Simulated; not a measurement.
## TiAl₃: single-point calculation

TiAl₃ (4 atoms in the cell), computed with DFT, r2SCAN, plane waves, PAW, no spin polarisation.

The structure derives from a Materials Project entry. Figures and captions count atoms from 1; the log counts them from 0 in places.

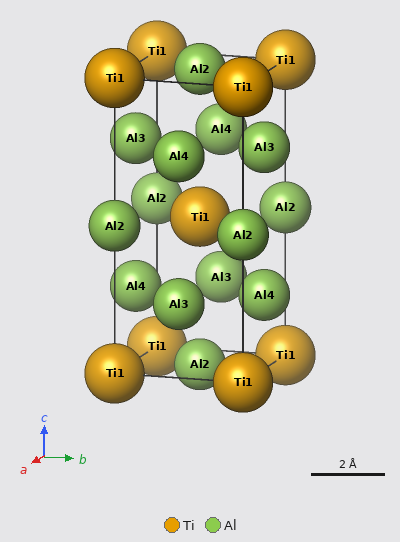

**Figure 1.** The structure (spheres-only view of the cell 2 times as large as that of the calculation, set on its symmetry axes, seen slightly off an axis; atoms are numbered from 1 in the order of the input).

**The input**
```yaml
crystal:
  lattice:
    - [-1.8580005546, 1.8580005546, 4.153009907]
    - [1.8580005546, -1.8580005546, 4.153009907]
    - [1.8580005546, 1.8580005546, -4.153009907]
  atoms:
    - { symbol: Ti, position: [0.0, 0.0, 0.0] }
    - { symbol: Al, position: [0.5, 0.5, 0.0] }
    - { symbol: Al, position: [0.75, 0.25, 0.5] }
    - { symbol: Al, position: [0.25, 0.75, 0.5] }
basis:
  ecutwfc: 500
kpoints:
  mp_grid: { grid: [16, 16, 16] }
hamiltonian:
  xc: r2scan
scf:
  occupations: { method: gaussian, width: 0.1 }
  lower_state_search: "off"
output:
  forces: true
  eigenvalues: true
  stress: true
```

Machine: 1 thread of Arm Neoverse V1, 24 GiB of memory available, shared host.

Launch command:
```bash
dft run input.yaml --threads 1 --pin off --max-ram 2560MiB --backend cpu --events-out ev --progress --plain --runs-dir out
```

**Log**
```
Engine: dft, aarch64-unknown-linux-gnu
Pseudopotentials: kind: paw
Pseudopotential: Ti, paw, valence charge 12, recommended cutoff 500 eV (meta_gga), Ti.paw
Pseudopotential: Al, paw, valence charge 3, recommended cutoff 500 eV (meta_gga), Al.paw
Functional definition: r2SCAN
  parameter k0 = 0.174
  parameter k1 = 0.065
  parameter a1 = 4.9479
  exchange = r2scan_x(k0 = k0, k1 = k1, a1 = a1)
  correlation = r2scan_c
Crystal: 4 atoms, lattice volume = 57.348 Å³
Basis set: ecut = 500 eV, 1419 PW (Γ), exchange–correlation on 144×144×144 points (64 copies of the dense FFT grid, shifted against one another)
Bands: 15, of which v1, the nominal top of the filled ones, is band 11 counted from 1 (10 counted from 0)
Symmetry: 16 space group operations
Space group: I4/mmm (ITA 139), of the structure as read, at distance tolerance 3.9e-5 Å
k-points: 349 of 4096
Non-local potential: Ti, projectors of the file, l = 0: 3, l = 1: 2, l = 2: 3, l = 3: 1
Non-local potential: Al, projectors of the file, l = 0: 2, l = 1: 2, l = 2: 1
PAW form: soft (Blöchl's): semilocal exchange-correlation on the pseudo side does not see the compensation charge
PAW frozen core: Ti, regenerated for the run's functional (the file was generated under x = pbe(κ = 0.804, μ = 0.2195149727645171), c = pbe(β = 0.06672455060314922))
PAW frozen core: Al, regenerated for the run's functional (the file was generated under x = pbe(κ = 0.804, μ = 0.2195149727645171), c = pbe(β = 0.06672455060314922))
PAW one-centre angular grid: Ti, 590 points (default); XC on 160 Gauss nodes
PAW one-centre angular grid: Al, 302 points (default); XC on 160 Gauss nodes
Initial density: superposition of atomic densities (neutral atoms: chi_scale 0, normalization atom), corrected by the library's trained network
Initial wavefunctions: pseudopotential atomic-orbital guess
Functional: x = r2scan, c = r2scan; τ floored in thin density (d = 2e-4 eV/Å³)
SCF iter   1: F=-4127.090079 eV  HF=-4127.117441 eV  |F-HF|=2.74e-2  |Δ(HF+E_count)|=         —  Δρ=1.20e-2  dr2=9.96e-2  dr2_τ=3.63e-2  ethr=1.77e-3  ⟨swp⟩=5.5  Hψ=32200  notcnv=0
preconditioner: auto → Kerker (q_TF=auto, 2.308 Å⁻¹)  [metal: Δε(μ)=0.021 eV  Ē_g=6.380 eV  σ=0.100 eV  W_gap=0.12  n_scr=10 (ndim 8)  ℏωp=17.7 eV  f_vac=0.000  D(μ)=1.47/eV (n_scr^D=10)]
SCF iter   2: F=-4127.160147 eV  HF=-4127.165432 eV  |F-HF|=5.29e-3  |Δ(HF+E_count)|=   4.80e-2  Δρ=4.20e-3  dr2=1.06e-2  dr2_τ=2.34e-3  ethr=4.74e-4  ⟨swp⟩=2.0  Hψ=14224  notcnv=0  defer=85
SCF iter   3: F=-4127.165029 eV  HF=-4127.165272 eV  |F-HF|=2.42e-4  |Δ(HF+E_count)|=   1.60e-4  Δρ=2.36e-3  dr2=2.67e-3  dr2_τ=7.19e-5  ethr=5.06e-5  ⟨swp⟩=2.0  Hψ=8782  notcnv=0  defer=85
SCF iter   4: F=-4127.165298 eV  HF=-4127.165296 eV  |F-HF|=2.23e-6  |Δ(HF+E_count)|=   2.38e-5  Δρ=2.20e-4  dr2=2.44e-5  dr2_τ=2.42e-6  ethr=1.27e-5  ⟨swp⟩=2.7  Hψ=9987  notcnv=0  defer=85
SCF iter   5: F=-4127.165307 eV  HF=-4127.165309 eV  |F-HF|=1.73e-6  |Δ(HF+E_count)|=   1.34e-5  Δρ=8.76e-5  dr2=4.93e-6  dr2_τ=2.84e-7  ethr=1.16e-7  ⟨swp⟩=2.2  Hψ=7427  notcnv=0  defer=85
SCF iter   6: F=-4127.165307 eV  HF=-4127.165308 eV  |F-HF|=2.25e-7  |Δ(HF+E_count)|=   1.31e-6  Δρ=1.97e-5  dr2=3.05e-7  dr2_τ=1.20e-8  ethr=2.35e-8  ⟨swp⟩=2.1  Hψ=7278  notcnv=0  defer=85
SCF iter   7: F=-4127.165308 eV  HF=-4127.165308 eV  |F-HF|=5.19e-9  |Δ(HF+E_count)|=   4.23e-8  Δρ=3.35e-6  dr2=8.31e-9  dr2_τ=3.10e-10  ethr=4.76e-10  ⟨swp⟩=5.7  Hψ=23398  notcnv=0
SCF 1 converged in 7 iterations: F = -4127.165308 eV  dr2 = 8.31e-9
  greatest PAW one-centre occupation: 1.001 electrons in one spin orbital (limit 2), on the Ti atom at site 0 (counted from 0), in its partial waves of l = 1
```

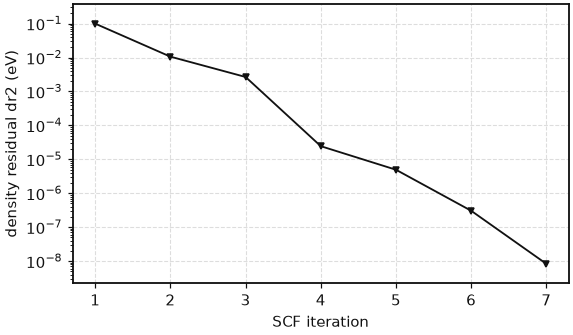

**Figure 2.** Convergence of the self-consistent field: density residual dr2 against the SCF iteration. The residual falls at every step.

```
SCF converged after 7 iterations
Free energy (F): -4127.165308 eV
Harris-Foulkes:  -4127.165308 eV  (|F-HF|=5.19e-9)
Internal energy: -4127.157697 eV  (E = F + TS)
E sigma→0 (E₀):  -4127.161502 eV
Entropy (-TS):   -0.007611 eV (-1.903 meV/atom)
Fermi energy:    10.743130 eV
--- Per-component energies (eV) ---
  E_band       = -144.037400
  E_kinetic    = 351.998645
  E_local      = -1141.842838  (includes V_loc(G=0)·N_el)
  E_nonlocal   = 38.912888
  E_hartree    = 509.561378
  E_xc         = -207.495786
  E_vxc        = -232.145775  (∫ρ·V_xc dr)
  E_paw        = -2478.207494  (= ΣΔE_a)
  E_vpaw       = -192.972035  (= ΣTr[D̂ρ^β])
  E_aug_tail   = 0.000089  (compensation charges beyond the density's cutoff)
  E_vtau       = 12.892292  (kinetic-family band-sum trace: ∫τ·v_τ [+ j·A + Jᵃ·Aᵃ] dr)
  E_ewald      = -1199.650797
  E_core_change = -0.433781  (= ΣΔE_core)
  E_smearing   = -0.007611  (= −TS)
  E_closure    = 0.000000  (closes the sum)
  Σ components = -4127.165308   (vs F -4127.165308, Δ=0.00e0)
--- Forces (eV/Å), atoms counted from 1 ---
  atom   1  Ti     0.00000000     0.00000000     0.00000000
  atom   2  Al     0.00000000     0.00000000     0.00000000
  atom   3  Al     0.00000000     0.00000000     0.00000000
  atom   4  Al    -0.00000000     0.00000000    -0.00000000
  max |Σ_I F_I| component: 6.94e-18 eV/Å
--- Stress (GPa, compression-positive) ---
       11.997818       0.000000       0.000000
        0.000000      11.997818      -0.000000
        0.000000       0.000000      12.011077
  P = ⅓ Tr σ = 12.0022 GPa (120.022 kbar)
--- Band table (eV; the first three rows and the last of 349) ---
  k-point 0: bands = ["-47.8117", "-23.0981", "-23.0981", "-23.0304", "-0.4870", "7.6972", "7.7421", "9.0794", "9.3229", "9.3229", "11.6806", "12.6969", "12.6969", "12.9377", "14.2100"]
  k-point 1: bands = ["-47.8115", "-23.0999", "-23.0996", "-23.0301", "-0.3949", "7.6738", "7.7745", "8.9781", "9.0807", "9.3228", "11.2470", "12.8181", "12.8743", "12.8762", "14.4022"]
  k-point 2: bands = ["-47.8110", "-23.1047", "-23.1036", "-23.0295", "-0.1205", "7.4905", "7.9956", "8.5133", "8.7305", "9.3195", "10.3950", "12.8227", "13.0907", "13.0930", "14.6313"]
  k-point 348: bands = ["-47.8115", "-23.0986", "-23.0986", "-23.0362", "1.3489", "2.3428", "8.5159", "9.7150", "9.7150", "10.4028", "11.5549", "11.5549", "11.8368", "14.1233", "16.8170"]
```

**Summary**

- outcome: converged
- space group (tolerance 0.01 Å): I4/mmm (139)
- electrons treated: 21
- free energy: −4127.1653 eV
- Fermi energy: 10.743 eV
- gap on the k-point mesh: none (metallic)
- pressure: 12.00 GPa
- largest force (length of the vector): under 0.001 eV/Å
- wall time: 52 s
- peak memory: 0.78 GiB

**Remarks**

Settings chosen away from the usual ones: scf.lower_state_search set to off. These settings are looser than, or depart from, a standard set-up, so the numbers are not reference values for this system.
